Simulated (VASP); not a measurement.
# CdS (Hawleyite): X-ray absorption with a core hole, part 3 of 3

Wanted: the near-edge structure of CdS (Hawleyite). The cell has space group F-43m. The start is a cell from a database of measured crystal structures.

VASP 6.6.1, plane waves and PAW; the level of theory is named at each step.

So far: The starting structure; Supercell without a hole.

### Step 3. L2,3 edge, Wyckoff site Cd a, full hole, excited electron kept

This step: supercell core-hole method, r2SCAN, full hole, excited electron kept; plane waves and PAW (Cd, Cd, S) (VASP 6.6.1).

One core electron of the first atom, a species of its own in POSCAR, is moved to the lowest empty state, so the cell stays neutral. NBANDS covers the range above the edge.

INCAR

```
SYSTEM = CdS
PREC = Accurate
ENCUT = 400
EDIFF = 1E-06
NELM = 100
ISMEAR = 0
SIGMA = 0.05
LREAL = Auto
ALGO = Normal
METAGGA = R2SCAN
LASPH = .TRUE.
NBANDS = 1008
LWAVE = .FALSE.
LCHARG = .FALSE.
ICORELEVEL = 2
CLNT = 1
CLN = 2
CLL = 1
CLZ = 1
CH_LSPEC = .TRUE.
CH_NEDOS = 1500
CH_SIGMA = 0.5
```

POSCAR

```
CdS
1.0
    0.0000000000      8.7495000000      8.7495000000
    8.7495000000      0.0000000000      8.7495000000
    8.7495000000      8.7495000000      0.0000000000
Cd Cd S
1 26 27
Direct
    0.0000000000      0.0000000000      0.0000000000
    0.0000000000      0.0000000000      0.3333333333
    0.0000000000      0.0000000000      0.6666666667
    0.0000000000      0.3333333333      0.0000000000
    0.0000000000      0.3333333333      0.3333333333
    0.0000000000      0.3333333333      0.6666666667
    0.0000000000      0.6666666667      0.0000000000
    0.0000000000      0.6666666667      0.3333333333
    0.0000000000      0.6666666667      0.6666666667
    0.3333333333      0.0000000000      0.0000000000
    0.3333333333      0.0000000000      0.3333333333
    0.3333333333      0.0000000000      0.6666666667
    0.3333333333      0.3333333333      0.0000000000
    0.3333333333      0.3333333333      0.3333333333
    0.3333333333      0.3333333333      0.6666666667
    0.3333333333      0.6666666667      0.0000000000
    0.3333333333      0.6666666667      0.3333333333
    0.3333333333      0.6666666667      0.6666666667
    0.6666666667      0.0000000000      0.0000000000
    0.6666666667      0.0000000000      0.3333333333
    0.6666666667      0.0000000000      0.6666666667
    0.6666666667      0.3333333333      0.0000000000
    0.6666666667      0.3333333333      0.3333333333
    0.6666666667      0.3333333333      0.6666666667
    0.6666666667      0.6666666667      0.0000000000
    0.6666666667      0.6666666667      0.3333333333
    0.6666666667      0.6666666667      0.6666666667
    0.2500000000      0.2500000000      0.2500000000
    0.2500000000      0.2500000000      0.5833333333
    0.2500000000      0.2500000000      0.9166666667
    0.2500000000      0.5833333333      0.2500000000
    0.2500000000      0.5833333333      0.5833333333
    0.2500000000      0.5833333333      0.9166666667
    0.2500000000      0.9166666667      0.2500000000
    0.2500000000      0.9166666667      0.5833333333
    0.2500000000      0.9166666667      0.9166666667
    0.5833333333      0.2500000000      0.2500000000
    0.5833333333      0.2500000000      0.5833333333
    0.5833333333      0.2500000000      0.9166666667
    0.5833333333      0.5833333333      0.2500000000
    0.5833333333      0.5833333333      0.5833333333
    0.5833333333      0.5833333333      0.9166666667
    0.5833333333      0.9166666667      0.2500000000
    0.5833333333      0.9166666667      0.5833333333
    0.5833333333      0.9166666667      0.9166666667
    0.9166666667      0.2500000000      0.2500000000
    0.9166666667      0.2500000000      0.5833333333
    0.9166666667      0.2500000000      0.9166666667
    0.9166666667      0.5833333333      0.2500000000
    0.9166666667      0.5833333333      0.5833333333
    0.9166666667      0.5833333333      0.9166666667
    0.9166666667      0.9166666667      0.2500000000
    0.9166666667      0.9166666667      0.5833333333
    0.9166666667      0.9166666667      0.9166666667
```

KPOINTS

```
Automatic mesh
0
Gamma
2 2 2
0 0 0
```

Potentials, in the order of the species: Cd, Cd and S (PBE family, release 64).

On the command line:

```console
> mpirun -np 8 vasp_std
```

The log of the run:

```text
[banner, memory and clock lines left out]
running    8 mpi-ranks, on    1 nodes
 distrk:  each k-point on    8 cores,    1 groups
 distr:  one band on    1 cores,    8 groups

 POSCAR found type information on POSCAR CdCdS
 POSCAR found :  3 types and      54 ions
 [... a notice as in an earlier step ...]

 [... a notice as in an earlier step ...]

 LDA part: xc-table for (None), standard interpolation
 POSCAR, INCAR and KPOINTS ok, starting setup
 FFT: planning ... GRIDC
 FFT: planning ... GRID_SOFT
 FFT: planning ... GRID
 WAVECAR not read
 entering main loop
       N       E                     dE             d eps       ncg     rms          rms(c)
DAV:   1     0.333767297500E+04    0.33377E+04   -0.15108E+05  6048   0.372E+02
DAV:   2    -0.673860262892E+03   -0.40115E+04   -0.34012E+04  6808   0.144E+02
DAV:   3    -0.100100360317E+04   -0.32714E+03   -0.31868E+03  7080   0.460E+01
DAV:   4    -0.100439273723E+04   -0.33891E+01   -0.33857E+01  6832   0.485E+00
DAV:   5    -0.100440877438E+04   -0.16037E-01   -0.16036E-01  7128   0.285E-01    0.114E+02
DAV:   6    -0.864151207142E+03    0.14026E+03   -0.31831E+01  6464   0.110E+01    0.725E+01
DAV:   7    -0.863152026405E+03    0.99918E+00   -0.10505E+01  6968   0.358E+00    0.136E+01
DAV:   8    -0.863266510775E+03   -0.11448E+00   -0.30071E-01  6888   0.553E-01    0.916E+00
DAV:   9    -0.863349632185E+03   -0.83121E-01   -0.14268E-01  6544   0.363E-01    0.357E+00
DAV:  10    -0.863341932614E+03    0.76996E-02   -0.12533E-02  6664   0.139E-01    0.781E-01
DAV:  11    -0.863343206955E+03   -0.12743E-02   -0.94914E-04  7048   0.349E-02    0.309E-01
DAV:  12    -0.863343830914E+03   -0.62396E-03   -0.59516E-04  6512   0.247E-02    0.524E-02
DAV:  13    -0.863343848063E+03   -0.17150E-04   -0.24396E-05  7232   0.486E-03    0.256E-02
DAV:  14    -0.863343842062E+03    0.60016E-05   -0.73126E-06  6552   0.221E-03    0.850E-03
DAV:  15    -0.863343841791E+03    0.27078E-06   -0.34557E-07  6352   0.547E-04
   1 F= -.86334384E+03 E0= -.86333822E+03  d E =-.112351E-01
 Starting Core_Hole_Spec
 Ending Core_Hole_Spec
```

The job ended after 65 min (8 MPI ranks of AMD EPYC 7R43, shared host; peak memory 4.8 GiB).

Parts of OUTCAR (step 3):

```text
The static configuration has the point symmetry T_d .

 Found      3 irreducible k-points:

   k-points           NKPTS =      3   k-points in BZ     NKDIM =      3   number of bands    NBANDS=   1008

   NELECT =     487.0000    total number of electrons

 the core state eigenenergies are
   1-  1s -26873.0763  2s  -4122.9419  2p  -3735.1881  3s   -802.5232  3p   -670.5826
       3d   -465.7340  4s   -121.0192  4p    -79.8896
   2-  1s -26626.3497  2s  -3971.9921  2p  -3569.4036  3s   -746.1858  3p   -612.8857
       3d   -404.2481  4s   -107.0413  4p    -67.4441
   3-  1s -26626.3497  2s  -3971.9921  2p  -3569.4036  3s   -746.1858  3p   -612.8857
       3d   -404.2481  4s   -107.0413  4p    -67.4441
   4-  1s -26626.3497  2s  -3971.9921  2p  -3569.4036  3s   -746.1858  3p   -612.8857
       3d   -404.2481  4s   -107.0413  4p    -67.4441
   5-  1s -26626.2537  2s  -3971.8956  2p  -3569.3070  3s   -746.0907  3p   -612.7905
       3d   -404.1528  4s   -106.9491  4p    -67.3524
   6-  1s -26626.3497  2s  -3971.9921  2p  -3569.4036  3s   -746.1858  3p   -612.8857
       3d   -404.2481  4s   -107.0413  4p    -67.4441
   7-  1s -26626.3497  2s  -3971.9921  2p  -3569.4036  3s   -746.1858  3p   -612.8857
       3d   -404.2481  4s   -107.0413  4p    -67.4441
   8-  1s -26626.3497  2s  -3971.9921  2p  -3569.4036  3s   -746.1858  3p   -612.8857
       3d   -404.2481  4s   -107.0413  4p    -67.4441
   9-  1s -26626.2365  2s  -3971.8784  2p  -3569.2898  3s   -746.0735  3p   -612.7734
       3d   -404.1356  4s   -106.9319  4p    -67.3351
  10-  1s -26626.3497  2s  -3971.9921  2p  -3569.4036  3s   -746.1858  3p   -612.8857
       3d   -404.2481  4s   -107.0413  4p    -67.4441
  11-  1s -26626.2537  2s  -3971.8956  2p  -3569.3070  3s   -746.0907  3p   -612.7905
       3d   -404.1528  4s   -106.9491  4p    -67.3524
  12-  1s -26626.3497  2s  -3971.9921  2p  -3569.4036  3s   -746.1858  3p   -612.8857
       3d   -404.2481  4s   -107.0413  4p    -67.4441
  13-  1s -26626.2537  2s  -3971.8956  2p  -3569.3070  3s   -746.0907  3p   -612.7905
       3d   -404.1528  4s   -106.9491  4p    -67.3524
  14-  1s -26626.2537  2s  -3971.8956  2p  -3569.3070  3s   -746.0907  3p   -612.7905
       3d   -404.1528  4s   -106.9491  4p    -67.3524
  15-  1s -26626.2374  2s  -3971.8793  2p  -3569.2906  3s   -746.0748  3p   -612.7746
       3d   -404.1368  4s   -106.9339  4p    -67.3373
  16-  1s -26626.3497  2s  -3971.9921  2p  -3569.4036  3s   -746.1858  3p   -612.8857
       3d   -404.2481  4s   -107.0413  4p    -67.4441
  17-  1s -26626.2374  2s  -3971.8793  2p  -3569.2906  3s   -746.0748  3p   -612.7746
       3d   -404.1368  4s   -106.9339  4p    -67.3373
  18-  1s -26626.2374  2s  -3971.8793  2p  -3569.2906  3s   -746.0748  3p   -612.7746
       3d   -404.1368  4s   -106.9339  4p    -67.3373
  19-  1s -26626.3497  2s  -3971.9921  2p  -3569.4036  3s   -746.1858  3p   -612.8857
       3d   -404.2481  4s   -107.0413  4p    -67.4441
  20-  1s -26626.3497  2s  -3971.9921  2p  -3569.4036  3s   -746.1858  3p   -612.8857
[...]
53-  1s  -2428.4070  2s   -212.5510  2p   -157.1610
  54-  1s  -2428.7993  2s   -212.9632  2p   -157.5719

 E-fermi :   3.5539

 k-point     1 :       0.0000    0.0000    0.0000
  band No.  band energies     occupation
    ...
    240       0.5286      2.00000
    241       1.0651      2.00000
    242       1.0651      2.00000
    243       1.0651      2.00000
    244       2.5568      2.00000
    245       3.8567      0.00000
    246       4.4202      0.00000
    247       4.4202      0.00000
    248       4.4202      0.00000
    249       4.5333      0.00000
    ...

 k-point     2 :       0.5000    0.0000    0.0000
  band No.  band energies     occupation
    ...
    240       0.8072      2.00000
    241       0.8072      2.00000
    242       0.8990      2.00000
    243       0.8990      2.00000
    244       3.5301      1.50000
    245       3.8075      0.00000
    246       4.3383      0.00000
    247       4.6859      0.00000
    248       5.0468      0.00000
    249       5.0468      0.00000
    ...

  Total       14.6370219     14.6370219     14.6370219      0.0000000     -0.0000000      0.0000000
  in kB       17.5058661     17.5058661     17.5058661      0.0000000     -0.0000000      0.0000000
  external PRESSURE =      17.5058661 kB  Pullay stress =       0.0000000 kB

 POSITION                                       TOTAL-FORCE (eV/Angst)
 -----------------------------------------------------------------------------------
      0.00000      0.00000      0.00000         0.000000     -0.000000     -0.000000
      2.91650      2.91650      0.00000         0.134605      0.134605      0.128515
      5.83300      5.83300      0.00000        -0.134605     -0.134605      0.128515
      2.91650      0.00000      2.91650         0.134605      0.128515      0.134605
      5.83300      2.91650      2.91650        -0.013888      0.013888      0.013888
      8.74950      5.83300      2.91650        -0.128515     -0.134605      0.134605
      5.83300      0.00000      5.83300        -0.134605      0.128515     -0.134605
      8.74950      2.91650      5.83300        -0.128515      0.134605     -0.134605
     11.66600      5.83300      5.83300        -0.010055      0.010055      0.010055
      0.00000      2.91650      2.91650         0.128515      0.134605      0.134605
      2.91650      5.83300      2.91650         0.013888     -0.013888      0.013888
      5.83300      8.74950      2.91650        -0.134605     -0.128515      0.134605
      2.91650      2.91650      5.83300         0.013888      0.013888     -0.013888
      5.83300      5.83300      5.83300        -0.013888     -0.013888     -0.013888
      8.74950      8.74950      5.83300         0.000000     -0.000000      0.030972
      5.83300      2.91650      8.74950        -0.134605      0.134605     -0.128515
      8.74950      5.83300      8.74950         0.000000      0.030972     -0.000000
     11.66600      8.74950      8.74950        -0.030972     -0.000000     -0.000000
      0.00000      5.83300      5.83300         0.128515     -0.134605     -0.134605
      2.91650      8.74950      5.83300         0.134605     -0.128515     -0.134605
      5.83300     11.66600      5.83300         0.010055     -0.010055      0.010055
      2.91650      5.83300      8.74950         0.134605     -0.134605     -0.128515
      5.83300      8.74950      8.74950         0.030972     -0.000000     -0.000000
      8.74950     11.66600      8.74950         0.000000     -0.030972     -0.000000
      5.83300      5.83300     11.66600         0.010055      0.010055     -0.010055
      8.74950      8.74950     11.66600         0.000000     -0.000000     -0.030972
     11.66600     11.66600     11.66600        -0.010055     -0.010055     -0.010055
      4.37475      4.37475      4.37475         0.000000     -0.000000     -0.000000
      7.29125      7.29125      4.37475         0.019251      0.019251     -0.043433
     10.20775     10.20775      4.37475        -0.019251     -0.019251     -0.043433
      7.29125      4.37475      7.29125         0.019251     -0.043433      0.019251
     10.20775      7.29125      7.29125         0.000900     -0.000900     -0.000900
     13.12425     10.20775      7.29125         0.043433     -0.019251      0.019251
     10.20775      4.37475     10.20775        -0.019251     -0.043433     -0.019251
     13.12425      7.29125     10.20775         0.043433      0.019251     -0.019251
     16.04075     10.20775     10.20775         0.174689     -0.174689     -0.174689
      4.37475      7.29125      7.29125        -0.043433      0.019251      0.019251
      7.29125     10.20775      7.29125        -0.000900      0.000900     -0.000900
[...]
-----------------------------------------------------------------------------------
    total drift:                                0.000053      0.000053      0.000056

  FREE ENERGIE OF THE ION-ELECTRON SYSTEM (eV)
  ---------------------------------------------------
  free  energy   TOTEN  =      -863.3438417911 eV

  energy  without entropy=     -863.3326066926  energy(sigma->0) =     -863.33822424

[... 7 parts as in an earlier step ...]

[... 1 further part left out ...]
```

This run has no spin polarisation. The k-mesh is coarse for a metal.

This step gave:

| Property | Result |
| --- | --- |
| free energy (TOTEN) | -863.3438 eV |
| energy at zero smearing | -863.3382 eV |
| Fermi energy | 3.554 eV |
| pressure | 1.751 GPa |

The imaginary dielectric function times 10^5, xx has structure finer than the step of the table below, so its rows give means over 2 eV, whole bins alone (the curve runs from 3532 to 3576 eV). Peaks (eV: height): 3546.9: 0.0553, 3555.8: 0.0798, 3563.9: 0.0753, 3568.7: 0.0779.

Smoothed further by a Gaussian, to a width of roughly 2 to 2.4 eV in all; heights scale with one over the cell volume; the energy axis is the program's own, and the fall at its high end is where NBANDS ends. The imaginary dielectric function times 10^5, xx by photon energy; means over each step:

```
photon energy (eV)  imaginary dielectric function times 10^5, xx
              3534                                       0.00125
              3536                                        0.0146
              3538                                        0.0313
              3540                                        0.0294
              3542                                        0.0316
              3544                                        0.0399
              3546                                        0.0497
              3548                                        0.0464
              3550                                        0.0473
              3552                                        0.0437
              3554                                        0.0644
              3556                                        0.0774
              3558                                        0.0665
              3560                                        0.0684
              3562                                        0.0649
              3564                                        0.0709
              3566                                        0.0525
              3568                                        0.0689
              3570                                        0.0550
              3572                                       0.00865
              3574                                        9.5e-5
```

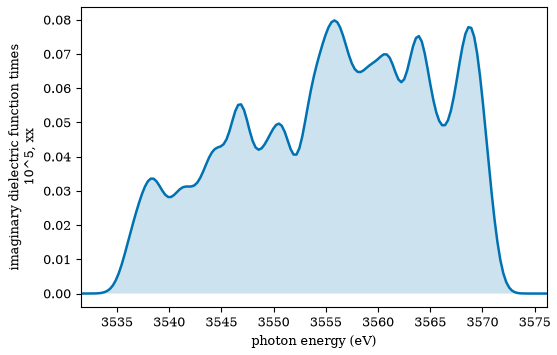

Imaginary dielectric function times 10^5, xx, plotted against photon energy.

The smoothed xx curve reaches a tenth of its top at about 3535 eV.

### Step 4. L2,3 edge, Wyckoff site Cd a, full hole

This step: supercell core-hole method, r2SCAN, full hole; plane waves and PAW (Cd, Cd, S) (VASP 6.6.1).

One core electron is taken from the first atom, which POSCAR lists as a species of its own, and NELECT stays that of the neutral valence shell, so the cell is charged against a background. NBANDS covers the range above the edge. The first density still holds the charge taken from the core, which is what the BRMIX lines of the log report.

INCAR: that of step 3 with these lines changed.

```diff
@@ -22 +22,2 @@
 CH_SIGMA = 0.5
+NELECT = 486
```

POSCAR is that of step 3.

KPOINTS is that of step 3.

On the command line:

```console
> mpirun -np 8 vasp_std
```

The log of the run:

```text
[... set-up lines as in an earlier step ...]
 entering main loop
       N       E                     dE             d eps       ncg     rms          rms(c)
DAV:   1     0.332730949697E+04    0.33273E+04   -0.15087E+05  6048   0.371E+02
DAV:   2    -0.676786456710E+03   -0.40041E+04   -0.33927E+04  6808   0.143E+02
DAV:   3    -0.100324203950E+04   -0.32646E+03   -0.31799E+03  7080   0.459E+01
DAV:   4    -0.100662409974E+04   -0.33821E+01   -0.33787E+01  6832   0.484E+00
DAV:   5    -0.100664010456E+04   -0.16005E-01   -0.16004E-01  7128   0.284E-01BRMIX: very serious problems
 the old and the new charge density differ
 old charge density:   487.00000 new  485.99997
    0.113E+02
DAV:   6    -0.867414936852E+03    0.13923E+03   -0.31840E+01  6464   0.110E+01    0.729E+01
 hard stop encountered!  aborting job ...
 -----------------------------------------------------------------------------
|                                                                             |
|           W    W    AA    RRRRR   N    N  II  N    N   GGGG   !!!           |
|           W    W   A  A   R    R  NN   N  II  NN   N  G    G  !!!           |
|           W    W  A    A  R    R  N N  N  II  N N  N  G       !!!           |
|           W WW W  AAAAAA  RRRRR   N  N N  II  N  N N  G  GGG   !            |
|           WW  WW  A    A  R   R   N   NN  II  N   NN  G    G                |
|           W    W  A    A  R    R  N    N  II  N    N   GGGG   !!!           |
|                                                                             |
|     The electronic self-consistency was not achieved in the given           |
|     number of steps (NELM). The forces and other quantities evaluated       |
|     might not be reliable so examine the results carefully. If you find     |
|     spurious results, we suggest increasing NELM, if you were close to      |
|     convergence or switching to a different ALGO or adjusting the           |
|     density mixing parameters otherwise.                                    |
|                                                                             |
 -----------------------------------------------------------------------------

 soft stop encountered!  aborting job ...
```

It took 24 min on 8 MPI ranks.

The run was stopped at its time limit, by a STOPCAR file.

More ranks or a longer limit would be the way on.

### Step 5. Summary

This step: supercell core-hole method, r2SCAN; plane waves and PAW (VASP 6.6.1).

This step runs nothing: it gathers the runs above.

Core-hole runs:

```
site                              hole  cost (core minutes)
Cd a  full hole, excited electron kept                516.4
```

### Step 6. Results

| Quantity | Value |
| --- | --- |
| L2,3 edge of Cd a, full hole, excited electron kept | xx reaches a tenth of its top at 3535.4 eV on the program's axis; share within the next 5 eV of the next 20 eV: 16 % |

What this shows: The Cd L2,3 edge, for light polarised along x, reaches a tenth of its top at 3535.4 eV on the program's axis. That mark passes over any weaker pre-edge, and only dipole transitions enter. The electron from the core stays in the cell and fills some of the lowest empty states. Whether the program still counts those as final states wasn't checked, so features at and just under the onset are in doubt. One site of the element was run (Wyckoff letter a). With 54 atoms and a 2×2×2 mesh the peak shapes still carry the imprint of the mesh. The fall at the high end is where NBANDS ends. The method knows neither the spin-orbit splitting of the core shell nor multiplets, so the measured edge has more structure; for so heavy an atom the two spin-orbit partners are separate edges, far apart. The other core electrons stay frozen, so neither the program's energy axis nor the change of TOTEN is an excitation energy; spectra are aligned at the onset when set beside measurement. Not tabulated here, as repeats of values shown or as unfit to read for their mesh, reference level or band range: gaps (supercell without a hole).

[Lines on the potential files, build, host, timing and source positions are cut from VASP's logs without a mark.]

[Logs are printed without paths, hosts, clocks, repeated set-up lines and the standing remarks that a program may print on its own settings, such as how far it seeks lower states.]

[Hosts, paths, dates, database ids (printed as entryN), source tags and the programs' standing remarks are cut or masked in the printed files.]
